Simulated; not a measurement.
# Run report: PdN₂H₈ (charge +1), single-point calculation

PdN₂H₈ (trans-PdH2(NH3)2), charge +1, multiplicity 8, computed with UKS HSE06/def2-SVP.

Some settings of this run were made unusual or wrong on purpose. The geometry comes from this level: r2SCAN-D4/def2-SVP. Figures and captions count atoms from 1; the log counts them from 0 in places.

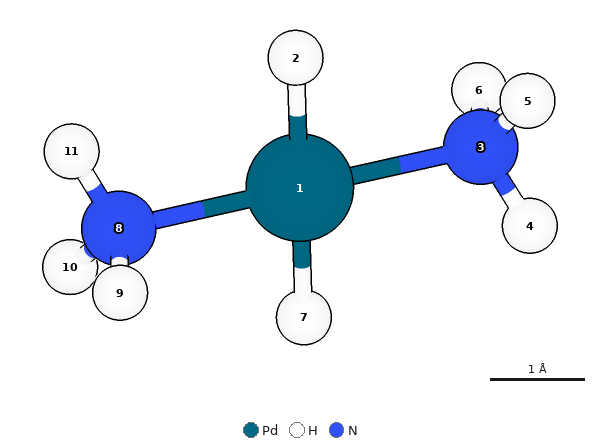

Fig. 1: The input geometry (ball-and-stick view, seen at a tilt; atoms are numbered from 1 in the order of the input). Sticks mark near contacts.

**Input file**
```yaml
crystal:
  periodic: [false, false, false]
  atoms:
    - {symbol: Pd, position_ang: [0.003860, 0.000123, -0.000750]}
    - {symbol: H, position_ang: [1.653128, 0.019813, 0.029796]}
    - {symbol: N, position_ang: [-0.009830, 2.053138, -0.017054]}
    - {symbol: H, position_ang: [-0.859580, 2.427121, -0.438162]}
    - {symbol: H, position_ang: [0.797429, 2.429646, -0.513497]}
    - {symbol: H, position_ang: [0.035730, 2.394085, 0.945124]}
    - {symbol: H, position_ang: [-1.646287, -0.020593, -0.030661]}
    - {symbol: N, position_ang: [0.011692, -2.052961, 0.016272]}
    - {symbol: H, position_ang: [-0.131996, -2.395237, -0.935674]}
    - {symbol: H, position_ang: [-0.748009, -2.420685, 0.589021]}
    - {symbol: H, position_ang: [0.893874, -2.434442, 0.355575]}
basis:
  gaussian: {orbitals: def2-SVP, fitting: {mean_field: def2-universal-jkfit}, point_charges: [{charge: 2.00, position_ang: [4.215, -0.098, 0.715]}]}
total_charge: 1
magnetization: {spin_polarized: true, initial_magnetization: 7}
hamiltonian: {xc: {name: HSE06}}
scf: {omitted_lower_state_checks: [starts]}
output: {forces: true}
```

Run as:
```bash
dft run in.yaml --threads 4 --pin off --events-out ev --progress --plain --max-ram 3916MiB
```

**Output**
```
Functional definition: HSE06
  name "HSE06"
  cite "Heyd, Scuseria & Ernzerhof, J. Chem. Phys. 118, 8207 (2003) doi:10.1063/1.1564060"
  cite "Krukau, Vydrov, Izmaylov & Scuseria, J. Chem. Phys. 125, 224106 (2006) doi:10.1063/1.2404663"
  cite "Heyd & Scuseria, J. Chem. Phys. 120, 7274 (2004) doi:10.1063/1.1668634"
  cite "Ernzerhof & Perdew, J. Chem. Phys. 109, 3313 (1998) doi:10.1063/1.476928"
  cite "Perdew, Burke & Ernzerhof, Phys. Rev. Lett. 77, 3865 (1996) doi:10.1103/PhysRevLett.77.3865"
  parent pbe
  parameter a = 0.25
  parameter omega = 0.11/bohr
  # The whole range is PBE's own exchange, as in plane waves. The composition of these papers is wPBEh.
  exchange = pbe_x - a*pbe_x_sr(omega) + a*exact_x_sr(omega)
  correlation = pbe_c
these checks for a lower state are left out or cut short: starts
553 factors; integrals over basis functions are off by at most 3.2e-1 eV
553 factors; integrals over basis functions are off by at most 1.9e-7 eV
mean field evaluation 1: about -6539.4875 eV, gradient 5.3e1 eV
mean field evaluation 2: about -6500.1538 eV, gradient 9.6e1 eV
mean field evaluation 4: about -6551.6278 eV, gradient 7.4e0 eV
mean field evaluation 8: about -6552.0617 eV, gradient 2.0e0 eV
mean field evaluation 16: about -6552.1035 eV, gradient 5.1e-2 eV
mean field evaluation 32: about -6552.2491 eV, gradient 7.2e-2 eV
mean field -6552.24977376 eV, -240.7907379113 hartree, gradient 6.4e-6 eV, S^2 15.761276; 0 other end points of the search recorded, 0 dependent functions left out
the calculation of the forces begins
reference -6552.24984243 eV, -240.7907404348 hartree; 23, 16 occupied and 76, 83 virtual orbitals, 553 factors
Total energy: -6552.24984243 eV, -240.7907404348 hartree
Atom 0 at     0.003860     0.000123    -0.000750 Å, force     3.534626    -0.031832     1.310983 eV/Å
Atom 1 at     1.653128     0.019813     0.029796 Å, force     0.898993    -0.152630    -0.071361 eV/Å
Atom 2 at    -0.009830     2.053138    -0.017054 Å, force     0.164594     5.951012     0.264844 eV/Å
Atom 3 at    -0.859580     2.427121    -0.438162 Å, force    -0.989522    -0.155218    -0.628360 eV/Å
Atom 4 at     0.797429     2.429646    -0.513497 Å, force     0.668674    -0.277339    -0.777290 eV/Å
Atom 5 at     0.035730     2.394085     0.945124 Å, force    -0.068939    -0.347461     0.940818 eV/Å
Atom 6 at    -1.646287    -0.020593    -0.030661 Å, force    -2.622952    -0.010308    -0.421764 eV/Å
Atom 7 at     0.011692    -2.052961     0.016272 Å, force     0.004106    -5.657478    -0.597634 eV/Å
Atom 8 at    -0.131996    -2.395237    -0.935674 Å, force    -0.070586     0.154330    -0.954276 eV/Å
Atom 9 at    -0.748009    -2.420685     0.589021 Å, force    -0.796341     0.231090     0.833570 eV/Å
Atom 10 at     0.893874    -2.434442     0.355575 Å, force     0.745211     0.212982     0.455379 eV/Å
Dipole moment:    -2.180457     0.077954    -0.395694 e Å
Checks for a lower state left out: starts
```

**Outcome**

```csv
quantity,value
outcome,converged
total energy,−6552.2498 eV
⟨S²⟩,15.761
SCF solution under orbital rotations,stable
largest force (length of the vector),5.959 eV/Å
hardware,"4 threads of Arm Neoverse V1, 95 GiB of memory available, shared host"
wall time,7.5 s (CPU time 28 s)
peak memory,0.32 GiB
```

This input holds a deliberate fault: spin. The program still converged, but the numbers can't be taken as results for the intended system.
